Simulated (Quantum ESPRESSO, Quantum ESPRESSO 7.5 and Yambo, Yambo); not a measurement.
# How the form of the self-energy moves the gap of MoS2 (2H monolayer)

Wanted: the gap of MoS2 (2H monolayer) under several approximations, with cost.

Calculated with Quantum ESPRESSO 7.5 and Yambo 5.3.0; PBE and many-body steps on it, plane waves.

**The experiments to reproduce.**

- Gap 1.895 eV: optical gap, neutral A exciton PL peak; photoluminescence; 4 K; monolayer (pristine CVD-grown monolayer) (“Sulfur Vacancy Related Optical Transitions in Graded Alloys of MoxW1-xS2 Monolayers”, 2023, arxiv:2308.14990).

- Gap 2.16 ± 0.02 eV: quasiparticle gap from STS, corrected for modulation broadening; scanning tunnelling spectroscopy; 5 K; monolayer (CVD-grown monolayer on epitaxial graphene) on epitaxial graphene on SiC (“Quantum-Confined Electronic States arising from Moir'e Pattern of MoS2-WSe2 Hetero-bilayers”, 2017, arxiv:1712.00116).

- Gap 2.75 eV: quasiparticle (electronic) gap from STS, without graphene; scanning tunnelling spectroscopy; 77 K; monolayer (“Slow cooling and efficient extraction of C-exciton hot carriers in MoS2 monolayer”, 2017, pmc:5227064).

- Gap 2.7 ± 0.01 eV: quasiparticle gap at K, electron density 1.8e12 cm-2; photoluminescence excitation spectroscopy; 80 K; monolayer on SiO2/Si (“Optically discriminating carrier-induced quasiparticle band gap and exciton energy renormalization in monolayer MoS2”, 2017, arxiv:1712.00820).

- Gap 1.8 eV: optical gap from photoluminescence peak; photoluminescence, 532 nm; 300 K; monolayer (CVD flakes on c-plane sapphire) on Al2O3 (“Growth of p-doped 2D-MoS2 on metal oxides from spatial atomic layer deposition”, 2022, arxiv:2202.06598).

This is a selection; 32 further reports are not listed.

### Step 1. The starting structure

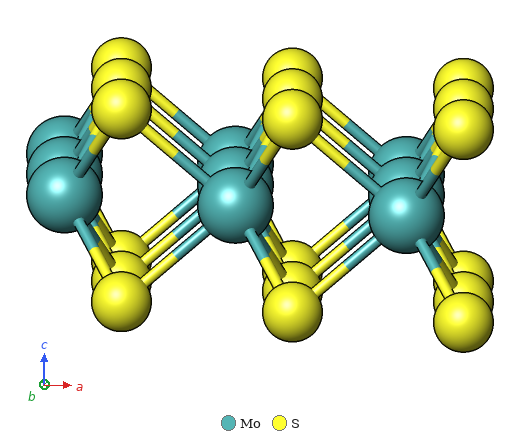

The cell as given, nearly edge on (molybdenum teal, sulfur yellow). 3×3×1 cells are drawn.

The cell holds 3 atoms: 1 Mo and 2 S. Its edges and angles: a = 3.185 Å, b = 3.185 Å, c = 16.000 Å, α = 90.0°, β = 90.0°, γ = 120.0°. Vacuum lies along c.

The structure was relaxed with PBE. The runs that relaxed it are not among those shown.

### Step 2. Empty states on the mesh, 9×9×1 mesh, 199 bands

This step: Quantum ESPRESSO 7.5; DFT, PBE, plane waves, norm-conserving pseudopotentials.

The sums over transitions need many empty states on a uniform mesh; this step solves for them.

Input file pw.in:

```
&control
  calculation = 'nscf'
  prefix = 'x'
  outdir = 'o'
  pseudo_dir = 'pseudo'
/
&system
  ibrav = 0
  nat = 3
  ntyp = 2
  ecutwfc = 72.0
  nbnd = 199
  force_symmorphic = .true.
/
&electrons
  conv_thr = 1e-9
  electron_maxstep = 80
  diago_full_acc = .true.
  diago_thr_init = 5e-6
/
ATOMIC_SPECIES
  Mo 95.95 Mo.upf
  S 32.06 S.upf
CELL_PARAMETERS angstrom
  3.1851812601 -0.0000000000 0.0000000000
  -1.5925906300 2.7584478869 0.0000000000
  0.0000000000 0.0000000000 16.0000000000
ATOMIC_POSITIONS crystal
  Mo 0.3333333333 0.6666666667 0.5000000000
  S 0.6666666667 0.3333333333 0.5976880399
  S 0.6666666667 0.3333333333 0.4023119601
K_POINTS automatic
  9 9 1 0 0 0
```

On the command line:

```console
$ OMP_NUM_THREADS=1 mpirun -n 4 pw.x -nk 4 -in pw.in > pw.out
```

What it wrote:

```text
Program PWSCF v.7.5 starts

     This program is part of the open-source Quantum ESPRESSO suite
     for quantum simulation of materials; please cite
         "P. Giannozzi et al., J. Phys.:Condens. Matter 21 395502 (2009);
         "P. Giannozzi et al., J. Phys.:Condens. Matter 29 465901 (2017);
         "P. Giannozzi et al., J. Chem. Phys. 152 154105 (2020);
     in publications or presentations arising from this work. More details at

     Atomic positions and unit cell read from directory:
     o/x.save/

     Message from routine setup:
[...]
31.7724  32.0025  32.2812  32.5514  32.7389  32.9174  33.3688  34.1161
     [... 13 further rows ...]
    66.5897  66.6630  66.7524  67.1446  67.3329  67.4126  67.6062  68.0654
    68.1902  68.3247  68.4158  68.8616  69.1834  69.3274  69.4264

          k = 0.0000 0.3849 0.0000 (  9806 PWs)   bands (ev):

     [... further k-points ...]

     highest occupied, lowest unoccupied level (ev):     0.2653    1.9227

     XML data file, pseudopotentials, collected wavefunctions

=------------------------------------------------------------------------------=
   JOB DONE.
=------------------------------------------------------------------------------=
```

The job ended after 55 s (4 MPI ranks of Arm Neoverse V2, shared host; peak memory 0.91 GiB).

Numbers from this step:

* gap: 1.657 eV
* k of the valence top: 0, 0, 0
* k of the conduction bottom: 0.3333, 0.3333, 0
* least direct gap: 1.676 eV
* k points computed: 12
* lowest point of the top converged band, above the valence top: 66.8625 eV

On this mesh the gap is 1.657 eV.

The density comes from a self-consistent run that is not shown.

### Step 3. Conversion and set-up

This step: Yambo 5.3.0; conversion and set-up on PBE, plane waves, norm-conserving pseudopotentials.

The states are converted to the many-body program's format and the q mesh is built.

On the command line:

```console
$ (cd o/x.save; p2y > p2y.log; mv SAVE ../..); yambo > setup.log
```

What it wrote:

```text
 Yambo, version 5.3.0

 [02] CORE Variables Setup
 =========================

  [02.01] Unit cells
  ==================

  Cell kind             :  HCP
  Atoms in the cell     :  Mo  S
  number of Mo atoms    :  1
  number of S  atoms    :  2

  List of atomic masses
  Mass of Mo    :  95.95000
  Mass of S     :  32.06000

  List of atomic coordinates    : [cc]
  Mo1       : -0.23797E-09   3.4751       15.118      order 1
  S1       :   3.00956   1.73757  18.07147  order 2
  S2       :   3.00956   1.73757  12.16415  order 3

[...]
K/Q-points units:
 rlu = crystal or reduced units; cc = cartesian coordinates; iku = interal k-units

 Q [ 1]         [rlu]:  0.000000  0.000000  0.000000
 Q [ 2]         [rlu]:  0.14170E-16  0.11111       0.0000
 Q [ 3]         [rlu]:  0.28340E-16  0.22222       0.0000
[...]
Q [ 8]         [rlu]:  0.111111  0.333333  0.000000
 Q [ 9]         [rlu]:  0.111111  0.444444  0.000000
 Q [10]         [rlu]:  0.222222  0.222222  0.000000
 Q [11]         [rlu]:  0.222222  0.333333  0.000000
 Q [12]         [rlu]:  0.333333  0.333333  0.000000

  [03.01] X indexes
  =================

   [03.01.01] Sigma indexes
   ========================

 [06] Game Over & Game summary
```

### Step 4. G0W0, Godby-Needs plasmon pole

G0W0 replaces the xc potential by the self-energy, built once from these orbitals. Only a window of levels is corrected, while the sums run over the empty bands that the input names.

This step: G0W0 on PBE, plane waves, norm-conserving pseudopotentials.

Input file gw2.in:

```
HF_and_locXC
gw0
dyson
ppa
em1d
rim_cut
rim_w
RandQpts= 3000000
RandGvec= 100 RL
CUTGeo= "slab z"
RandGvecW= 9 RL
EXXRLvcs= 72 Ry
VXCRLvcs= 288 Ry
Chimod= "HARTREE"
% BndsRnXp
 1 | 99 |
%
NGsBlkXp= 9.5 Ry
% LongDrXp
 1 | 1 | 0 |
%
% GbndRnge
 1 | 99 |
%
DysSolver= "n"
ExtendOut
PPAPntXp= 27.21138 eV
% QPkrange
 1 | 1 | 12 | 15 |
 12 | 12 | 12 | 15 |
%
```

On the command line:

```console
$ OMP_NUM_THREADS=1 mpirun -n 4 yambo -F gw2.in -J gw2 -C gw2 > gw2.log
```

What it wrote:

```text
 Yambo, version 5.3.0

 [02] CORE Variables Setup
 =========================

  [... cell, symmetries and grids as in the set-up ...]

  [02.05] Energies & Occupations
  ==============================

  [X] === General ===
  [X] Electronic Temperature                        :  0.000000  0.000000 [eV K]
  [X] Bosonic    Temperature                        :  0.000000  0.000000 [eV K]
  [X] Finite Temperature mode                       : no
  [X] El. density                                   :  0.18495E+24 [cm-3]
  [X] Fermi Level                                   :  0.265295 [eV]

  [X] === Gaps and Widths ===
  [X] Conduction Band Min                           :  1.657368 [eV]
  [X] Valence Band Max                              :  0.000000 [eV]
  [X] Filled Bands                                  :  13
  [X] Empty Bands                                   :   14  199
  [X] Direct Gap                                    :  1.675666 [eV]
  [X] Direct Gap localized at k                     :  12
  [X] Indirect Gap                                  :  1.657368 [eV]
  [X] Indirect Gap between kpts                     :   1  12
  [X] Last valence band width                       :  0.962486 [eV]
  [X] 1st conduction band width                     :  1.095029 [eV]

 [03] Transferred momenta grid and indexing
 ==========================================

 IBZ Q-points                                      :  12
 BZ  Q-points                                      :   81

 K/Q-points units:
 rlu = crystal or reduced units; cc = cartesian coordinates; iku = interal k-units

 Q [ 1]         [rlu]:  0.000000  0.000000  0.000000
 Q [ 2]         [rlu]:  0.14170E-16  0.11111       0.0000
 Q [ 3]         [rlu]:  0.28340E-16  0.22222       0.0000
 Q [ 4]         [rlu]:  0.42510E-16  0.33333       0.0000
 Q [ 5]         [rlu]:  0.56679E-16  0.44444       0.0000
 Q [ 6]         [rlu]:  0.111111  0.111111  0.000000
 Q [ 7]         [rlu]:  0.111111  0.222222  0.000000
 Q [ 8]         [rlu]:  0.111111  0.333333  0.000000
 Q [ 9]         [rlu]:  0.111111  0.444444  0.000000
 Q [10]         [rlu]:  0.222222  0.222222  0.000000
 Q [11]         [rlu]:  0.222222  0.333333  0.000000
 Q [12]         [rlu]:  0.333333  0.333333  0.000000

 [04] Coloumb potential Random Integration (RIM)
 ===============================================

 Performing RIM of v_slab

  [04.01] RIM initialization
  ==========================

  * Diagonal components only detected *

  8 x (sBL volume)        :  0.025824 [a.u.]
  sBZ random points       :  3000000
  Points outside the sBZ  :  24000829
  RL volume               :  0.261471 [a.u.]
  Integrated volume       :  0.261462 [a.u.]

  [04.02] RIM integrals
  =====================

  Gamma point sphere radius             :  0.031447 [a.u.]
  Points outside the sphere             :  2398884
  [Int_sBZ(q=0) 1/q^2]*(Vol_sBZ)^(-1/3) =:  7.374896
                                 should be <:  7.795600

  Summary of Coulomb integrals for non-metallic bands |Q|[au] RIM/Bare

  Q [1] 0.100000E-4 0.946033 * Q [2] 0.133929 0.950002
  Q [6] 0.231971 1.008643 * Q [3] 0.267857 1.013423
  Q [7] 0.354342 1.014362 * Q [4] 0.401786 1.012869
  Q [10] 0.463943 1.010567 * Q [8] 0.482887 1.009963
  Q [5] 0.535715 1.008388 * Q [11] 0.583782 1.007141
  Q [9] 0.613738 1.006517 * Q [12] 0.695914 1.005079
  Non-periodic chartesian directions : none
  Optical renormalization            :  30.23562 [au]
  Polarizability dimension           : length

 [05] Coloumb potential CutOffslab
 =================================

 Cut directionsZ
 Slab Cutoff:Z
 Symmetry test passed : yes

 [06] Dipoles
 ============

  [06.01] Setup: observables and procedures
  =========================================

  [WARNING] [x,Vnl] slows the Dipoles computation. To neglect it rename the ns.kb_pp file

 [07] Dynamic Dielectric Matrix (PPA)
 ====================================

 [WR./gw2//ndb.pp]---------------------------------------------------------------
[...]
<13|nlXC|13> = -16.39224  0.17226E-17 <13|lXC|13> = -15.34980 -0.18882E-15
 <14|nlXC|14> = -11.14032  0.23906E-17 <14|lXC|14> = -15.61706 -0.15105E-14
 <15|nlXC|15> = -11.14032  0.26187E-17 <15|lXC|15> = -15.61706 -0.11518E-30

  Corrections @ K [12] :  [eV]
 <12|nlXC|12> = -17.64755  0.11396E-16 <12|lXC|12> = -14.49068  0.59005E-16
 <13|nlXC|13> = -16.82264 -0.19260E-17 <13|lXC|13> = -16.36228  0.94408E-16
 <14|nlXC|14> = -13.50434  0.18187E-17 <14|lXC|14> = -17.57978  0.35403E-16
 <15|nlXC|15> = -10.37250 -0.24861E-17 <15|lXC|15> = -15.33105  0.11801E-16

  [08.01] Hartree-Fock occupations report
  =======================================

  [Hartree-Fock] === General ===
  [Hartree-Fock] Electronic Temperature             :  0.000000  0.000000 [eV K]
  [Hartree-Fock] Bosonic    Temperature             :  0.000000  0.000000 [eV K]
  [Hartree-Fock] Finite Temperature mode            : no
  [Hartree-Fock] El. density                        :  0.18495E+24 [cm-3]
  [Hartree-Fock] Fermi Level                        :  0.265295 [eV]

  [Hartree-Fock] === Gaps and Widths ===
  [Hartree-Fock] Conduction Band Min                :  1.982803 [eV]
  [Hartree-Fock] Valence Band Max                   : -0.103589 [eV]
  [Hartree-Fock] Filled Bands                       :  13
  [Hartree-Fock] Empty Bands                        :   14  199
  [Hartree-Fock] Direct Gap                         :  2.335663 [eV]
  [Hartree-Fock] Direct Gap localized at k          :  11
  [Hartree-Fock] Indirect Gap                       :  2.086392 [eV]
  [Hartree-Fock] Indirect Gap between kpts          :   2   7
  [Hartree-Fock] Last valence band width            :  0.938858 [eV]
  [Hartree-Fock] 1st conduction band width          :  5.246331 [eV]

 [09] Dyson equation: Newton solver
 ==================================

  [09.01] RIM-W interpolation
  ===========================

  [WARNING] RIM-W works only for 2D semiconductors with slab cutoff
  Found compatible q grid: 2D
  q_min[ 1 ]:  0.11111      0.32978E-11   0.0000     [rlu]
   0.111111  0.055556  0.000000 [iku]
  q_min[ 2 ]:  0.14170E-16  0.11111       0.0000     [rlu]
   0.14170E-16  0.11111       0.0000     [iku]
  G-vectors :   9
  G-vectors loaded:   63
  Number of interpolated frequencies:  2

  Evaluating coefficients q = 0
  Evaluating coefficients q = 0

  [09.02] RIM-W integrals
  =======================

  8 x (sBL volume)        :  0.025824 [a.u.]
  sBZ random points       :  3000000
  Points outside the sBZ  :  24000829
  RL volume               :  0.261471 [a.u.]
  Integrated volume       :  0.261462 [a.u.]

  [09.03] RIM integrals
  =====================

  Comparison between head Wc = W - v averages: < Wc > [au] RIM-W/RIM

   < -Wc [Q = 1] > 0.287748E-1 0.430536E-4 * < -Wc [Q = 2] > 0.005265 0.005147
   < -Wc [Q = 3] > 0.001090 0.001073 * < -Wc [Q = 4] > 0.394164E-3 0.390716E-3
   < -Wc [Q = 5] > 0.185542E-3 0.184506E-3 * < -Wc [Q = 6] > 0.001543 0.001515
   < -Wc [Q = 7] > 0.543542E-3 0.538085E-3 * < -Wc [Q = 8] > 0.244781E-3 0.243322E-3
   < -Wc [Q = 9] > 0.128742E-3 0.128210E-3 * < -Wc [Q = 10] > 0.272364E-3 0.270726E-3
   < -Wc [Q = 11] > 0.148117E-3 0.147532E-3 * < -Wc [Q = 12] > 0.914383E-4 0.911776E-4

  Comparison between head Wc = W - v averages: < Wc > [au] RIM-W/RIM

   < -Wc [G = 1,G`=0] > 0.287748E-1 0.430536E-4 * < -Wc [G = 2,G`=0] >-0.001404 0.000000
   < -Wc [G = 3,G`=0] >-0.001404 0.000000 * < -Wc [G = 4,G`=0] >-0.627370E-6  0.00000
   < -Wc [G = 5,G`=0] >-0.627370E-6  0.00000 * < -Wc [G = 6,G`=0] > 0.102883E-3  0.00000
   < -Wc [G = 7,G`=0] > 0.102883E-3  0.00000 * < -Wc [G = 8,G`=0] >-0.150020E-4  0.00000
   < -Wc [G = 9,G`=0] >-0.150020E-4  0.00000

 [10] G0W0 (W PPA)
 =================

 [  GW  ] Bands range     :    1   99
 [GW/PPA] G damping       :  0.100000 [eV]

 QP @ state[ 1 ] K range:  1  1
 QP @ state[ 1 ] b range:  12  15
 QP @ state[ 2 ] K range:  12  12
 QP @ state[ 2 ] b range:  12  15

  Sc/G bands                                       :    1   99
  Sc/G damping                                     :  0.100000 ev
  Sc bands terminator                              : no
  Sx RL components                                 :   9759

  QP @ state[ 1 ] K range                          :  1  1
  QP @ state[ 1 ] b range                          :  12  15
  QP @ state[ 2 ] K range                          :  12  12
  QP @ state[ 2 ] b range                          :  12  15
  GF energies kind                                 : Perdew, Burke & Ernzerhof(X)+Perdew, Burke & Ernzerhof(C)
  GF WF`s kind                                     : Perdew, Burke & Ernzerhof(X)+Perdew, Burke & Ernzerhof(C)
  Xs energies kind                                 : Perdew, Burke & Ernzerhof(X)+Perdew, Burke & Ernzerhof(C)
  Xs WF`s kind                                     : Perdew, Burke & Ernzerhof(X)+Perdew, Burke & Ernzerhof(C)

 [14] Game Over & Game summary
```

Numbers from this step:

* G0W0 gap on the points computed: 2.621 eV
* starting gap on the mesh: 1.657 eV
* k of the valence top: 0.3333, 0.3333, 0
* k of the conduction bottom: 0.3333, 0.3333, 0
* least direct G0W0 gap on the computed points: 2.621 eV
* Z at the valence top: 0.7515
* Z at the conduction bottom: 0.7476

The gap on the mesh goes from 1.66 eV to 2.62 eV, a correction of +0.96 eV.

(Continued in part 2 of 2.)

[Paths, hosts, dates, memory and timing lines, banners, echoed tables and standing remarks are left out of the program output.]

[Logs are printed without paths, hosts, clocks, repeated set-up lines and the standing remarks that a program may print on its own settings, such as how far it seeks lower states.]

[Runs of the session that timed out or met a known fault of the program may be left out.]

[Hosts, paths, dates, database ids (printed as entryN), source tags and the programs' standing remarks are cut or masked in the printed files.]
